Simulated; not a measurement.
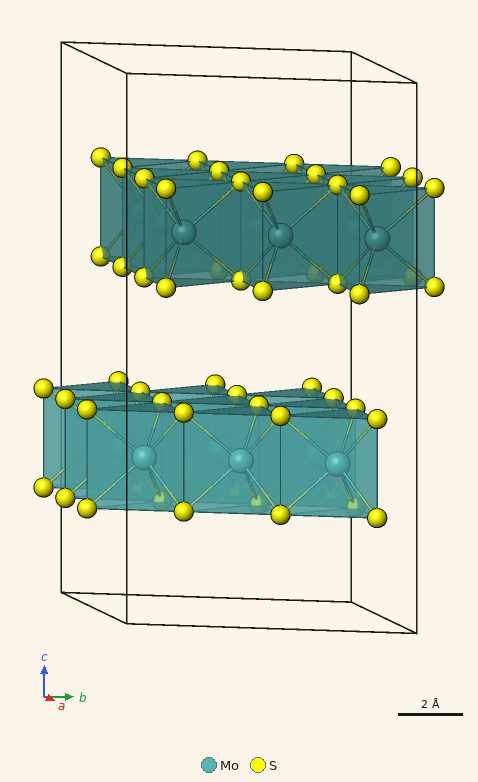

*The structure as given in the input (polyhedral view of the 3 × 3 repeat of the cell, with the vacuum cut short, seen slightly off an axis; polyhedra are completed across the faces of the cell). An atom can appear more than once, as a periodic image.*

## Single-point calculation of MoS2

System: MoS2 (6 atoms in the cell).
Method: DFT PBE, scalar-relativistic, plane waves, PAW, no spin polarisation.

The structure derives from an entry of the Crystallography Open Database. It belongs to a series of runs on one base structure; here: the crystal opened by +4.50 A across the cut.

### The input
```yaml
crystal:
  lattice:
    - [-3.1855822414, 0.0, 0.0]
    - [-1.5927911207, -2.7587951469, 0.0]
    - [0.0, 0.0, 19.0104568311]
  atoms:
    - { symbol: Mo, position: [0.3333333333, 0.3333333333, 0.1908220428] }
    - { symbol: Mo, position: [0.6666666667, 0.6666666667, 0.5724661285] }
    - { symbol: S, position: [0.3333333333, 0.3333333333, 0.4902715718] }
    - { symbol: S, position: [0.6666666667, 0.6666666667, 0.1086274862] }
    - { symbol: S, position: [0.3333333333, 0.3333333333, 0.6546606852] }
    - { symbol: S, position: [0.6666666667, 0.6666666667, 0.2730165995] }
basis:
  ecutwfc: 420
kpoints:
  mp_grid: { grid: [10, 10, 2] }
hamiltonian:
  xc: pbe
scf:
  occupations: { method: gaussian, width: 0.05 }
output:
  forces: true
  stress: true
  eigenvalues: true
  write_density: true
  write_potential: true
  elf: true
  volumetric_format: npy
```

Run as:
```bash
dft run input.yaml --threads 2 --pin off --max-ram 5120MiB --backend cpu --events-out ev --progress --plain --runs-dir out
```

### The program's output
```
Engine: dft, x86_64-unknown-linux-gnu
Pseudopotentials: kind: paw
Pseudopotential: Mo, paw, valence charge 14, recommended cutoff 420 eV (normal), Mo.paw
Pseudopotential: S, paw, valence charge 6, recommended cutoff 420 eV (normal), S.paw
Functional definition: PBE
  parameter kappa = 0.804
  parameter beta = 0.06672455060314922
  exchange = pbe_x(kappa = kappa, mu = beta*pi^2/3)
  correlation = pbe_c(beta = beta)
Crystal: 6 atoms, lattice volume = 167.071 Å³
Basis set: ecut = 420 eV, 3303 PW (Γ), exchange–correlation on 48×48×256 points (8 copies of the dense FFT grid, shifted against one another)
Bands: 32, of which v1, the nominal top of the filled ones, is band 26 counted from 1 (25 counted from 0)
Symmetry: 12 space group operations
Space group: P-3m1 (ITA 164), of the structure as read, at distance tolerance 5.5e-5 Å
k-points: 28 of 200
Non-local potential: Mo, projectors of the file, l = 0: 3, l = 1: 2, l = 2: 2, l = 3: 1
Non-local potential: S, projectors of the file, l = 0: 2, l = 1: 2, l = 2: 2
PAW form: soft (Blöchl's): semilocal exchange-correlation on the pseudo side does not see the compensation charge
PAW one-centre angular grid: Mo, 590 points (default); XC on 64 Gauss nodes
PAW one-centre angular grid: S, 110 points (default); XC on 64 Gauss nodes
Initial density: superposition of atomic densities (neutral atoms: chi_scale 0, normalization atom), corrected by the library's trained network
Initial wavefunctions: pseudopotential atomic-orbital guess
Functional: x = pbe(κ = 0.804, μ = 0.2195149727645171), c = pbe(β = 0.06672455060314922)
SCF iter   1: F=—  HF=-13525.621761 eV  |F-HF|=—  |Δ(HF+E_count)|=         —  Δρ=4.44e-3  dr2=2.62e-2  ethr=1.77e-3  ⟨swp⟩=9.0  Hψ=4722  notcnv=0
preconditioner: auto → none  [insulator: Δε(μ)=1.633 eV  Ē_g=7.647 eV  σ=0.050 eV  W_gap=1.00  n_scr=12 (ndim 8)  ℏωp=17.2 eV  f_vac=0.346  D(μ)=0.00/eV (n_scr^D=0)  ε∞_Penn≈6.1]
SCF iter   2: F=—  HF=-13525.660305 eV  |F-HF|=—  |Δ(HF+E_count)|=   3.85e-2  Δρ=4.74e-3  dr2=3.11e-1  ethr=5.03e-5  ⟨swp⟩=3.7  Hψ=2232  notcnv=0  defer=54
SCF iter   3: F=—  HF=-13525.635256 eV  |F-HF|=—  |Δ(HF+E_count)|=   2.50e-2  Δρ=2.32e-3  dr2=3.14e-2  ethr=5.03e-5  ⟨swp⟩=4.1  Hψ=2210  notcnv=0  defer=48
SCF iter   4: F=—  HF=-13525.637369 eV  |F-HF|=—  |Δ(HF+E_count)|=   2.11e-3  Δρ=2.06e-3  dr2=1.72e-2  ethr=5.03e-5  ⟨swp⟩=2.1  Hψ=1280  notcnv=0  defer=48
SCF iter   5: F=—  HF=-13525.636492 eV  |F-HF|=—  |Δ(HF+E_count)|=   8.76e-4  Δρ=4.53e-4  dr2=4.63e-4  ethr=3.31e-5  ⟨swp⟩=2.0  Hψ=1078  notcnv=0  defer=48
SCF iter   6: F=—  HF=-13525.636559 eV  |F-HF|=—  |Δ(HF+E_count)|=   6.70e-5  Δρ=7.03e-5  dr2=9.50e-6  ethr=8.90e-7  ⟨swp⟩=2.0  Hψ=1276  notcnv=0  defer=48
SCF iter   7: F=—  HF=-13525.636595 eV  |F-HF|=—  |Δ(HF+E_count)|=   3.53e-5  Δρ=1.99e-5  dr2=6.19e-7  ethr=1.83e-8  ⟨swp⟩=2.1  Hψ=1477  notcnv=0  defer=48
SCF iter   8: F=-13525.636595 eV  HF=-13525.636595 eV  |F-HF|=2.53e-8  |Δ(HF+E_count)|=   3.69e-7  Δρ=4.97e-6  dr2=2.91e-8  ethr=1.92e-10  ⟨swp⟩=14.1  Hψ=8167  notcnv=0
SCF 1 converged in 8 iterations: F = -13525.636595 eV  dr2 = 2.91e-8
  greatest PAW one-centre occupation: 0.998 electrons in one spin orbital (limit 2), on the Mo atom at site 1 (counted from 0), in its partial waves of l = 0
```

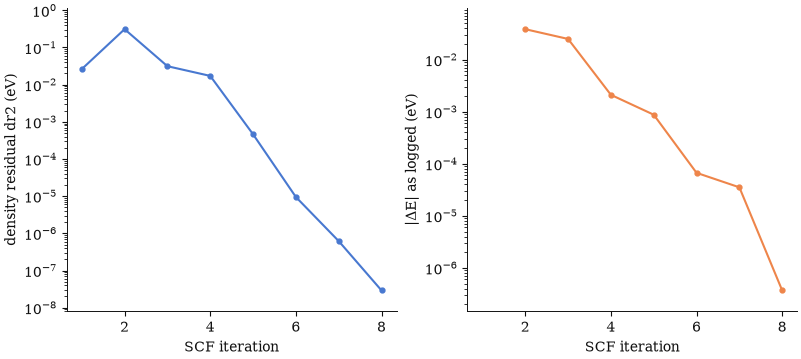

*Convergence of the self-consistent field: density residual dr2 and size of the energy change against the SCF iteration.*

The residual comes down, with one marked jump up, by a factor of about 10, at step 2.

```
WARN: The output density's exchange-correlation potential varies sharply where the density is thin. Do not read a vacuum level from v_tot or v_xc, or from such a field of the output density. On a cell that repeats whose density bears no net charge and no dipole along the vacuum's axis use v_es (v_loc + v_h of the components); under efield.dipole_correction with no amplitude use v_es + v_field, which holds any external_charges[].barrier, or the levels of the report's work_function block, which leave it out; under a non-zero efield.amplitude the vacuum is tilted and has no level; on a cell that repeats and bears such a dipole with no correction it is tilted too, and efield.dipole_correction with no amplitude gives each side of its ramp a level where efield: is served; in a cell that repeats whose density bears a net charge (total_charge, or a fill off its count) it is curved and has none; of a slab under crystal.periodic whose density bears no net charge use v_es, which has a level on each side, short of where the two are joined; of another it falls or rises all the way out and has none; of a slab beside external_charges read slab_vacuum_level instead, which it has where they leave it neutral. The grid or the basis barely resolves most such structure, and the values can differ between equally converged runs; as a rule a tighter scf.convergence.dr2_threshold does not remove it. Where the density itself ripples (under the LDA too) a higher basis.ecutwfc lessens it. The files hold the spikes' plane waves up to the density's cutoff. Files: v_tot_of_output_density and the like, and their columns of v_z.tsv (output.write_potential); v_xc_of_output_density and the like, and their columns of v_comp_z.tsv (output.write_potential_components). Measured: with its Gaussian average of σ = 0.25 Å subtracted twice, the exchange-correlation potential is over 0.1 eV at 2674 of the grid points where the equally averaged density (valence and model cores) is under 1e-3 e/Å³, and 0.624 eV at the most among them, at an averaged density of 1.3e-5 e/Å³. The input density's (outcome.potential() and, of a run that writes arrays, v_tot and v_xc) is over 0.1 eV, so measured, at 2363 points of its own thin density, 1.19 eV at the most. See output.write_potential in the manual, Limitations
SCF converged after 8 iterations
Free energy (F): -13525.636595 eV
Harris-Foulkes:  -13525.636595 eV  (|F-HF|=2.53e-8)
Internal energy: -13525.636595 eV  (E = F + TS)
E sigma→0 (E₀):  -13525.636595 eV
Fermi energy:    5.394943 eV
--- Per-component energies (eV) ---
  E_band       = -612.552261
  E_kinetic    = 1309.736187
  E_local      = -13310.933252  (includes V_loc(G=0)·N_el)
  E_nonlocal   = 398.123551
  E_hartree    = 6052.859640
  E_xc         = -756.065700
  E_vxc        = -808.681819  (∫ρ·V_xc dr)
  E_paw        = -8802.937099  (= ΣΔE_a)
  E_vpaw       = -306.530835  (= ΣTr[D̂ρ^β])
  E_aug_tail   = 0.000085  (compensation charges beyond the density's cutoff)
  E_ewald      = 1583.579992
  E_smearing   = -0.000000  (= −TS)
  E_closure    = -0.000000  (closes the sum)
  Σ components = -13525.636595   (vs F -13525.636595, Δ=0.00e0)
--- Forces (eV/Å), atoms counted from 1 ---
  atom   1  Mo     0.00000000    -0.00000000    -0.00198352
  atom   2  Mo     0.00000000     0.00000000     0.00198352
  atom   3  S      0.00000000     0.00000000     0.00364090
  atom   4  S      0.00000000    -0.00000000     0.00341499
  atom   5  S      0.00000000     0.00000000    -0.00341499
  atom   6  S      0.00000000    -0.00000000    -0.00364090
  max |Σ_I F_I| component: 1.39e-17 eV/Å
--- Stress (GPa, compression-positive) ---
       -0.040824       0.000000       0.000000
        0.000000      -0.040824       0.000000
        0.000000      -0.000000      -0.006320
  P = ⅓ Tr σ = -0.0293 GPa (-0.293 kbar)
--- Band table (eV; the first three rows and the last of 28) ---
  k-point 0: bands = ["-56.4391", "-56.4391", "-30.5733", "-30.5733", "-30.3697", "-30.3697", "-30.3696", "-30.3696", "-9.6465", "-9.6328", "-8.3478", "-8.3231", "-1.2099", "-1.1038", "1.8262", "1.8262", "1.8266", "1.8266", "2.4971", "2.8421", "2.9289", "2.9289", "2.9304", "2.9304", "4.3402", "4.5714", "7.1861", "7.1861", "7.1874", "7.1874", "7.4311", "7.4311"]
  k-point 1: bands = ["-56.4391", "-56.4391", "-30.5733", "-30.5733", "-30.3697", "-30.3697", "-30.3696", "-30.3696", "-9.6465", "-9.6328", "-8.3478", "-8.3231", "-1.2099", "-1.1039", "1.8262", "1.8262", "1.8266", "1.8266", "2.4980", "2.8408", "2.9289", "2.9289", "2.9304", "2.9304", "4.3421", "4.5700", "7.1861", "7.1861", "7.1874", "7.1874", "7.4311", "7.4311"]
  k-point 2: bands = ["-56.4356", "-56.4356", "-30.5663", "-30.5663", "-30.4056", "-30.4056", "-30.3778", "-30.3778", "-9.5006", "-9.4871", "-8.2873", "-8.2638", "-1.0446", "-0.9393", "1.5081", "1.5092", "1.9696", "1.9782", "1.9790", "2.1252", "2.7018", "2.7036", "3.2376", "3.4022", "4.2822", "4.4595", "7.0031", "7.0270", "7.0435", "7.1178", "7.2688", "7.2783"]
  k-point 27: bands = ["-56.3982", "-56.3982", "-30.6615", "-30.6615", "-30.5805", "-30.5805", "-30.4913", "-30.4913", "-7.5639", "-7.5614", "-7.4609", "-7.4585", "-0.8741", "-0.8654", "-0.3741", "-0.3627", "0.6330", "0.6389", "0.9652", "0.9886", "1.4601", "1.4980", "2.3994", "2.4232", "4.2930", "4.3056", "6.2217", "6.2305", "7.4680", "7.5818", "7.7945", "7.8358"]
```

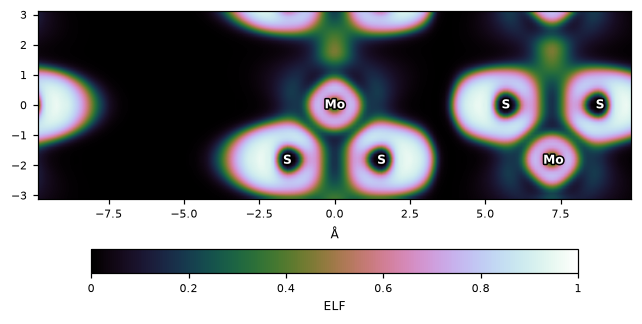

*ELF on the (110) plane of the conventional cell.*

Mo–S (2.41 Å): the ELF is about 0.45 at the midpoint. The strong features right at Mo lie inside the PAW spheres (semicore, d or f shells) and say nothing about bonding. Core electrons are frozen (PAW), so the fields are smoothed inside the atomic spheres.

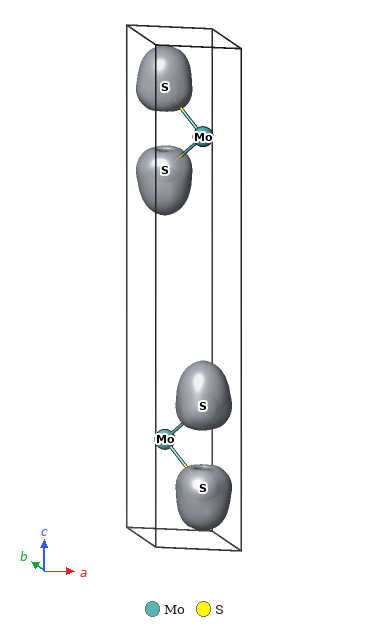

*Isosurface of the ELF at 0.75 (grey), seen slightly off an axis. Only the valence region is drawn (cores and ρ < 0.01 e/Å³ removed). Sticks mark near contacts. The outline is the cell set on symmetry axes.*

Values along the shortest contacts: Mo–S (2.41 Å): the ELF is about 0.45 at the midpoint.

### Results in brief

```tsv
quantity	value
outcome	converged
space group (tolerance 0.01 Å)	P-3m1 (164)
electrons treated	52
free energy	−13525.6366 eV
Fermi energy	5.395 eV
gap on the k-point mesh	1.65 eV
pressure	−0.03 GPa
largest force (length of the vector)	0.004 eV/Å
hardware	2 threads of Oxide Virtual Turin-like (Zen 5), 32 GiB of memory available, shared host
wall time	3.7 s (CPU time 7 s)
peak memory	0.53 GiB
```

The program warns: the exchange-correlation potential is rough where the density is thin.
